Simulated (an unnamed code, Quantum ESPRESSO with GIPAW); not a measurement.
# YOF: from the crystal structure to its NMR spectrum

The task is to compute NMR shifts of YOF site by site and to simulate its spectra.

Main program and level: Quantum ESPRESSO with GIPAW 8.0dev (patched build); DFT, PBE, plane-wave PAW (pslibrary 1.0.0 recipes), scalar-relativistic, GIPAW; a patched development version of the program.

### Step 1. The structure

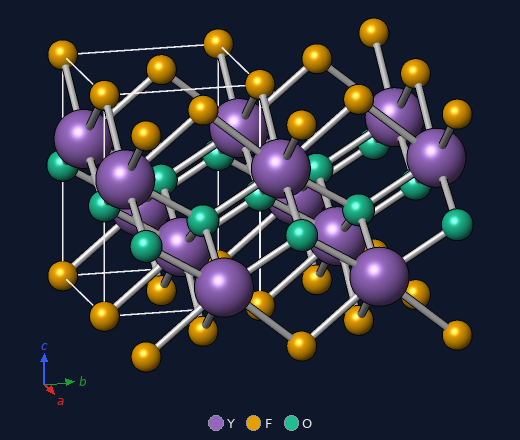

The cell as given, slightly off an axis (yttrium purple, fluorine orange, oxygen teal). 2×2×1 cells are drawn. Some periodic images of atoms are drawn too.

The cell is a computed entry of the Materials Project; it need not be the form that is stable at ambient conditions.

A relaxation of the atoms beforehand (unnamed code) moved none by more than 0.003 Å.

### Step 2. The SCF step

The shielding is a linear response of the occupied states, which this run provides. It is converged far beyond what an energy needs, since the response uses the wavefunctions themselves. No empty states are asked for: the response is solved without them. The mesh has a spacing of 0.41 Å⁻¹ at most. The PAW files were made with ld1.x from the pslibrary 1.0.0 recipes, with GIPAW reconstruction switched on.

File scf.in:

```
&control
  calculation = 'scf'
  prefix = 'x'
  outdir = './tmp/'
  pseudo_dir = './'
/
&system
  ibrav = 0
  nat = 6
  ntyp = 3
  ecutwfc = 55
  ecutrho = 330
  nbnd = 24
/
&electrons
  conv_thr = 1.0d-10
  mixing_beta = 0.7
  electron_maxstep = 100
/
ATOMIC_SPECIES
  Y 88.906 Y.pbe-spn-kjpaw_psl.1.0.0-gipaw.UPF
  F 18.998 F.pbe-n-kjpaw_psl.1.0.0-gipaw.UPF
  O 15.999 O.pbe-n-kjpaw_psl.1.0.0-gipaw.UPF
CELL_PARAMETERS angstrom
  3.83226895 0.00000000 0.00000000
  0.00000000 3.83226895 0.00000000
  0.00000000 0.00000000 5.44665878
ATOMIC_POSITIONS crystal
  Y 0.00000000 0.50000000 0.28900431
  Y 0.50000000 -0.00000000 0.71099569
  F -0.00000000 0.00000000 0.00000000
  F 0.50000000 0.50000000 -0.00000000
  O 0.50000000 0.50000000 0.50000000
  O 0.00000000 -0.00000000 0.50000000
K_POINTS automatic
  4 4 3 1 1 1
```

Launch:

```
$ mpirun -np 2 pw.x -nk 2 -in scf.in > scf.out
```

The log of the run:

```text
using ibrav=0 with symmetry is DISCOURAGED, use correct ibrav instead

     bravais-lattice index     =            0
     lattice parameter (alat)  =       7.2419  a.u.
     unit-cell volume          =     539.8073 (a.u.)^3
     number of atoms/cell      =            6
     number of atomic types    =            3
     number of electrons       =        48.00
     number of Kohn-Sham states=           24
     kinetic-energy cutoff     =      55.0000  Ry
     charge density cutoff     =     330.0000  Ry
     scf convergence threshold =      1.0E-10
     mixing beta               =       0.7000
     number of iterations used =            8  plain     mixing
     Exchange-correlation= SLA-PW-PBX-PBC
                           (   1   4   3   4   0   0   0)
[...]
Y                11.00    88.90600     Y ( 1.00)
     F                 7.00    18.99800     F ( 1.00)
     O                 6.00    15.99900     O ( 1.00)

     16 Sym. Ops., with inversion, found ( 8 have fractional translation)
[...]
number of k points=     6
[...]
Dense  grid:    54627 G-vectors     FFT dimensions: (  48,  48,  60)

     Smooth grid:    29757 G-vectors     FFT dimensions: (  36,  36,  50)

     Check: negative core charge=   -0.000004

     Initial potential from superposition of free atoms

     starting charge      47.9918, renormalised to      48.0000
     Starting wfcs are   42 randomized atomic wfcs

     Self-consistent Calculation

     iteration #  1     ecut=    55.00 Ry     beta= 0.70
     Davidson diagonalization with overlap
     ethr =  1.00E-02,  avg # of iterations =  1.0

     total energy              =    -767.44920536 Ry
     estimated scf accuracy    <       1.72248576 Ry

     iteration #  2     ecut=    55.00 Ry     beta= 0.70
     Davidson diagonalization with overlap
     ethr =  3.59E-03,  avg # of iterations =  5.0

     total energy              =    -767.98931102 Ry
     estimated scf accuracy    <       2.27217711 Ry

     iteration #  3     ecut=    55.00 Ry     beta= 0.70
     Davidson diagonalization with overlap
     ethr =  3.59E-03,  avg # of iterations =  5.5

     total energy              =    -768.22312797 Ry
     estimated scf accuracy    <       0.11472262 Ry

[...]
total energy              =    -768.35688338 Ry
[...]
iteration # 29     ecut=    55.00 Ry     beta= 0.70
     Davidson diagonalization with overlap
     ethr =  4.22E-13,  avg # of iterations =  1.7

     total energy              =    -768.35688338 Ry
     estimated scf accuracy    <          1.3E-10 Ry

     iteration # 30     ecut=    55.00 Ry     beta= 0.70
     Davidson diagonalization with overlap
     ethr =  2.61E-13,  avg # of iterations =  5.0

     End of self-consistent calculation
     [one-electron energies left out]

!    total energy              =    -768.35688338 Ry
     total all-electron energy =    -14243.122626 Ry
     estimated scf accuracy    <          7.1E-11 Ry

     The total energy is the sum of the following terms:
     one-electron contribution =     -78.67612193 Ry
     hartree contribution      =      70.37548816 Ry
     xc contribution           =     -70.45321582 Ry
     ewald contribution        =    -246.14836956 Ry
     one-center paw contrib.   =    -443.45466423 Ry

     convergence has been achieved in  30 iterations
[...]
JOB DONE.
```

Wall time 31 s (2 MPI ranks of Arm Neoverse V2, shared host); peak memory 0.35 GiB.

It converged in 30 cycles to an estimated accuracy of 7e-11 Ry, on 6 irreducible k-points.

### Step 3. GIPAW: job nmr

A uniform field breaks periodicity, so gipaw.x applies it as a wave of small q and takes the limit. It solves for the first-order states, builds the induced current and gets the field at each nucleus by Biot–Savart; the PAW spheres add what the smooth waves miss near the nuclei. pawproj makes the reconstruction use the PAW data sets' own projectors.

File nmr.in:

```
&inputgipaw
  job = 'nmr'
  prefix = 'x'
  tmp_dir = './tmp/'
  restart_mode = 'from_scratch'
  verbosity = 'low'
  q_gipaw = 0.01
  spline_ps = .true.
  conv_threshold = 1.0d-14
  use_nmr_macroscopic_shape = .true.
  pawproj(1) = .true.
  pawproj(2) = .true.
  pawproj(3) = .true.
/
```

Launch:

```
$ mpirun -np 2 gipaw.x -nk 2 -in nmr.in > nmr.out
```

The log of the run:

```text
[banner, memory and clock lines left out]
[a note of our patched build left out]

     Parallelizing q-star over 1 images

     IMPORTANT: XC functional enforced from input :
     Exchange-correlation= PBE
                           (   1   4   3   4   0   0   0)
     Any further DFT definition will be discarded
     Please, verify this is what you really want

     Check: negative core charge=   -0.000004
[...]
projs nearly linearly dependent: l=0  n1,n2= 1, 2  s=  0.99281436
[...]
alpha_pv=     79.6966 eV

     spline_ps is .false., expect some extrapolation errors

     q-space interpolation up to    66.00 Rydberg

     GIPAW job: nmr
     NMR macroscopic correction: yes
             0.6667          0.0000          0.0000
             0.0000          0.6667          0.0000
             0.0000          0.0000          0.6667
[...]
Computing the magnetic susceptibility     isolve=0    ethr=  0.1000E-13
     Starting from scratch
     k-point #    1 of     3      pool #  1    cpu time:       2.0
[...]
End of magnetic susceptibility calculation

     f-sum rule (1st term):
           -47.8207          0.0000          0.0000
             0.0000        -47.8207          0.0000
             0.0000          0.0000        -47.8209

     f-sum rule (2nd term):
            -1.1592          0.0000          0.0000
             0.0000         -1.1592          0.0000
             0.0000          0.0000         -1.1562

     f-sum rule (should be   -48.9749):
           -48.9799          0.0000          0.0000
             0.0000        -48.9799          0.0000
             0.0000          0.0000        -48.9771

[... susceptibilities left out ...]
     Contributions to the NMR chemical shifts: -------------------------------

     Macroscopic shape contribution in ppm:                    6.98
             6.8849         -0.0000         -0.0000
            -0.0000          6.8849         -0.0000
            -0.0000         -0.0000          7.1738

     Core contribution in ppm:

     Atom  1  Y   pos: (  0.000000  0.500000  0.410751)  core sigma:        3554.39
     Atom  2  Y   pos: (  0.500000  0.000000  1.010511)  core sigma:        3554.39
     Atom  3  F   pos: (  0.000000  0.000000  0.000000)  core sigma:         306.42
     Atom  4  F   pos: (  0.500000  0.500000  0.000000)  core sigma:         306.42
     Atom  5  O   pos: (  0.500000  0.500000  0.710631)  core sigma:         271.07
     Atom  6  O   pos: (  0.000000  0.000000  0.710631)  core sigma:         271.07

     Bare contribution in ppm:

     Atom  1  Y   pos: (  0.000000  0.500000  0.410751)  bare sigma:          65.36
[...]
Atom  2  Y   pos: (  0.500000  0.000000  1.010511)  bare sigma:          65.36
[...]
Atom  3  F   pos: (  0.000000  0.000000  0.000000)  bare sigma:          78.29
[...]
Atom  4  F   pos: (  0.500000  0.500000  0.000000)  bare sigma:          78.29
[...]
Atom  5  O   pos: (  0.500000  0.500000  0.710631)  bare sigma:         -63.60
[...]
Atom  6  O   pos: (  0.000000  0.000000  0.710631)  bare sigma:         -63.60
[...]
Diamagnetic contribution in ppm:

     Atom  1  Y   pos: (  0.000000  0.500000  0.410751)  dia sigma:         -28.55
[...]
Atom  2  Y   pos: (  0.500000  0.000000  1.010511)  dia sigma:         -28.55
[...]
Atom  3  F   pos: (  0.000000  0.000000  0.000000)  dia sigma:          43.06
[...]
Atom  4  F   pos: (  0.500000  0.500000  0.000000)  dia sigma:          43.06
[...]
Atom  5  O   pos: (  0.500000  0.500000  0.710631)  dia sigma:          17.51
[...]
Atom  6  O   pos: (  0.000000  0.000000  0.710631)  dia sigma:          17.51
[...]
Paramagnetic contribution in ppm:

     Atom  1  Y   pos: (  0.000000  0.500000  0.410751)  para sigma:       -1967.26
[...]
Atom  2  Y   pos: (  0.500000  0.000000  1.010511)  para sigma:       -1967.26
[...]
Atom  3  F   pos: (  0.000000  0.000000  0.000000)  para sigma:         106.19
[...]
Atom  4  F   pos: (  0.500000  0.500000  0.000000)  para sigma:         106.19
[...]
Atom  5  O   pos: (  0.500000  0.500000  0.710631)  para sigma:        -207.47
[...]
Atom  6  O   pos: (  0.000000  0.000000  0.710631)  para sigma:        -207.47
[...]
Paramagnetic US occ-occ contribution in ppm:

     Atom  1  Y   pos: (  0.000000  0.500000  0.410751)  para_oo sigma:          -7.51
[...]
Atom  2  Y   pos: (  0.500000  0.000000  1.010511)  para_oo sigma:          -7.51
[...]
Atom  3  F   pos: (  0.000000  0.000000  0.000000)  para_oo sigma:           0.06
[...]
Atom  4  F   pos: (  0.500000  0.500000  0.000000)  para_oo sigma:           0.06
[...]
Atom  5  O   pos: (  0.500000  0.500000  0.710631)  para_oo sigma:           0.48
[...]
Atom  6  O   pos: (  0.000000  0.000000  0.710631)  para_oo sigma:           0.48
[...]
Paramagnetic US L_R Q_R contribution in ppm:

     Atom  1  Y   pos: (  0.000000  0.500000  0.410751)  para_lq sigma:         929.67
[...]
Atom  2  Y   pos: (  0.500000  0.000000  1.010511)  para_lq sigma:         929.67
[...]
Atom  3  F   pos: (  0.000000  0.000000  0.000000)  para_lq sigma:        -307.34
[...]
Atom  4  F   pos: (  0.500000  0.500000  0.000000)  para_lq sigma:        -307.34
[...]
Atom  5  O   pos: (  0.500000  0.500000  0.710631)  para_lq sigma:        -213.66
[...]
Atom  6  O   pos: (  0.000000  0.000000  0.710631)  para_lq sigma:        -213.66
[...]
Total NMR chemical shifts in ppm: ---------------------------------------
     (adopting the Simpson convention for anisotropy and asymmetry)-----------

     Atom  1  Y   pos: (  0.000000  0.500000  0.410751)  Total sigma:        2553.07
          2532.3494          0.0000          0.0000
            -0.0000       2532.3494         -0.0000
            -0.0000         -0.0000       2594.5187

     Y       1    anisotropy:     62.17    eta:    0.0000
[...]
Atom  2  Y   pos: (  0.500000  0.000000  1.010511)  Total sigma:        2553.07
[... its tensor is left out ...]
     Atom  3  F   pos: (  0.000000  0.000000  0.000000)  Total sigma:         233.65
           237.9972          0.0000          0.0000
             0.0000        237.9972         -0.0000
            -0.0000         -0.0000        224.9477

     F       3    anisotropy:    -13.05    eta:    0.0000
[...]
Atom  4  F   pos: (  0.500000  0.500000  0.000000)  Total sigma:         233.65
[... its tensor is left out ...]
     Atom  5  O   pos: (  0.500000  0.500000  0.710631)  Total sigma:        -188.68
          -193.4921          0.0000          0.0000
            -0.0000       -193.4921         -0.0000
            -0.0000         -0.0000       -179.0425

     O       5    anisotropy:     14.45    eta:    0.0000
[...]
Atom  6  O   pos: (  0.000000  0.000000  0.710631)  Total sigma:        -188.68
[... its tensor is left out ...]
```

Run time: 2.3 min. Hardware: 2 MPI ranks; peak memory 0.29 GiB; 4.6 min of CPU time.

The f-sum rule is met to 0.0050 of 49.0 (0.01 %). Converged shieldings require that this miss be small, but a small miss does not prove them.

From the symmetric part of each tensor, with principal values σ11 ≤ σ22 ≤ σ33: σ_iso is their mean, the span is σ33 − σ11 and the skew 3(σ_iso − σ22)/span. (gipaw.x prints an anisotropy in another convention.)

```tsv
site	atom no.	atoms in cell	σ_iso (ppm)	span (ppm)	skew
Y	1	2	2546.1	61.9	1.00
F	3	2	226.7	13.3	-1.00
O	5	2	-195.7	14.2	1.00
```

The printed totals hold a macroscopic shape term of 7.0 ppm, which is taken off the shieldings here and below (some reference lines add a sphere's term back, as they say). It is the term of a spherical sample, from the valence susceptibility, a rough estimate, since the susceptibility converges slowly and lacks part of the PAW terms. Differences within the crystal don't depend on it, but shieldings of different compounds can't be compared to better than a few ppm without it.

An axis of order three or more runs through Y, F and O, so two principal values coincide and the skew is ±1. In this run the largest span among the lighter atoms is that of O (site symmetry -4m2), with principal values -200.4, -200.4 and -186.2 ppm.

How the isotropic values are made up (ppm). The core part is that of the free atom's core; bare is the current of the smooth valence states; the last two are what the PAW spheres add to the diamagnetic and the paramagnetic current:

```tsv
site	core	bare	reconstruction, dia	reconstruction, para
Y	3554.4	65.4	-28.6	-1045.1
F	306.4	78.3	43.1	-201.1
O	271.1	-63.6	17.5	-420.6
```

[end of part 1 of 2]

[Banner, clock, file and message-heading lines were taken out of the pw.x and gipaw.x logs.]

[Logs are printed without paths, hosts, clocks, repeated set-up lines and the standing remarks that a program may print on its own settings, such as how far it seeks lower states.]

[Hosts, paths, dates, database ids (printed as entryN), source tags and the programs' standing remarks are cut or masked in the printed files.]

[Where no reference line passes its bar on scatter, no shift is given, so a measured shift of this compound may stand uncompared.]
